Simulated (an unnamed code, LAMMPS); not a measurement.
**What do other settings change for amorphous 43Bi2O3-57BaO (mol %) (99 atoms)?**

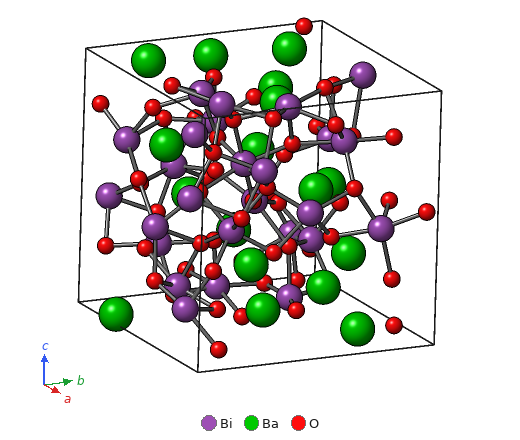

The cell (bismuth purple, barium green, oxygen red). Some periodic images of atoms are drawn too.

Density of this cell: 8.86 g/cm³. The cell holds 99 atoms: 26 Bi, 17 Ba and 56 O. Its edges and angles: a = 11.754 Å, b = 11.754 Å, c = 11.754 Å, α = 90.0°, β = 90.0°, γ = 90.0°. 99 atoms (26 Gd, 17 Ba, 56 O) placed at random at 7.94 g/cm³, melted at 5000 K for 10 ps at fixed volume with the Morse and Coulomb pair potential with partial charges (Pedone, Malavasi, Menziani, Cormack and Segre, J. Phys. Chem. B 110, 11780 (2006)). Quenched from 5000 K to 300 K at 50 K/ps and fixed volume, held 5 ps, then minimised at fixed cell. Then Gd was replaced by Bi and the cell scaled by 1.02 (the potential has no terms for the new elements, so the cell is a start for a DFT relaxation).

Geometry: as in the input.

Reference run: Kohn-Sham DFT, PBE, PAW (set soft_2), plane waves (unnamed code), cutoff 420 eV, Γ point, gaussian smearing of 0.05 eV.

| Item | Value |
| --- | --- |
| r.m.s. force component | 0.6279 eV/Å |
| pressure | 11.87 GPa |
| gap (highest filled to lowest empty level) | 1.273 eV |
| SCF cycles | 8 |
| time | 30 s on 4 threads of Intel Xeon Platinum 8488C (Sapphire Rapids), shared host |

Variants, in no order:
A. functional PBEsol
B. support functions medium
C. cutoff 500 eV
D. dispersion D4

**Question.** Rank the variants by how far their forces lie from the reference's, least first.

C, B, D, A.

```
                    variant  Δ force, r.m.s. (meV/Å)  share of r.m.s. force (%)
           C. cutoff 500 eV                    0.802                      0.128
B. support functions medium                     1.53                      0.243
           D. dispersion D4                     12.4                       1.98
       A. functional PBEsol                     50.0                       7.96
```

[Logs are printed without paths, hosts, clocks, repeated set-up lines and the standing remarks that a program may print on its own settings, such as how far it seeks lower states.]

[Hosts, paths, dates, database ids (printed as entryN), source tags and the programs' standing remarks are cut or masked in the printed files.]
